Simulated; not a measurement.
# Relaxation around Cs on the Ca site in CaO

Cs on the Ca site in CaO, a crystal with space group Fm3̄m: charge state −1, in a supercell of 54 atoms. The atoms were relaxed with r²SCAN.

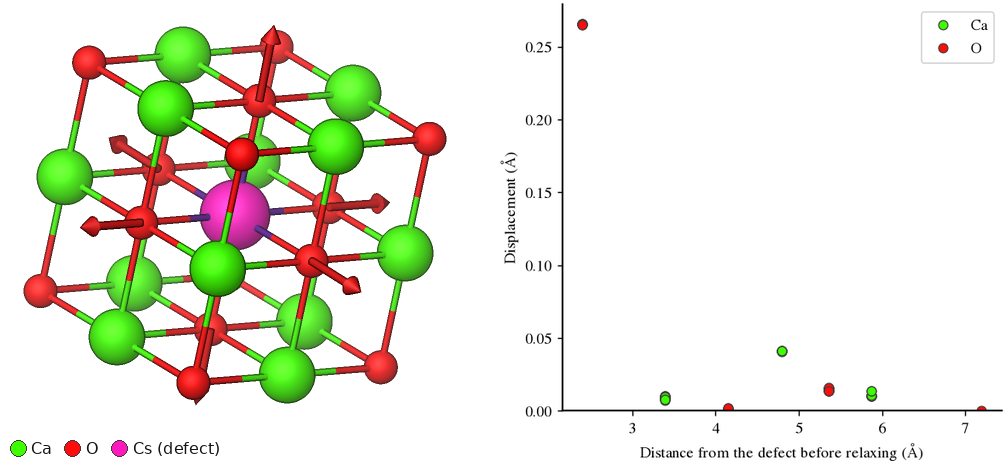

Left: the surroundings of the defect before relaxing, with arrows 6 times as long as the displacements. Right: how far each other atom moves.

The nearest neighbours of the Cs atom are six O. Their distance from it grows from 2.40 to 2.66 Å on average. The largest displacement of another atom is 0.27 Å; beyond 5.1 Å, half the shortest distance between a defect and its periodic image, no atom moves by more than 0.02 Å.

Cost of the run (relaxation of atoms, r2SCAN, CsCa26O27, 54 atoms, charge -1, k-mesh 1×1×1, cutoff 500 eV): 78 s of wall time on 4 threads of Arm Neoverse V2, shared host.
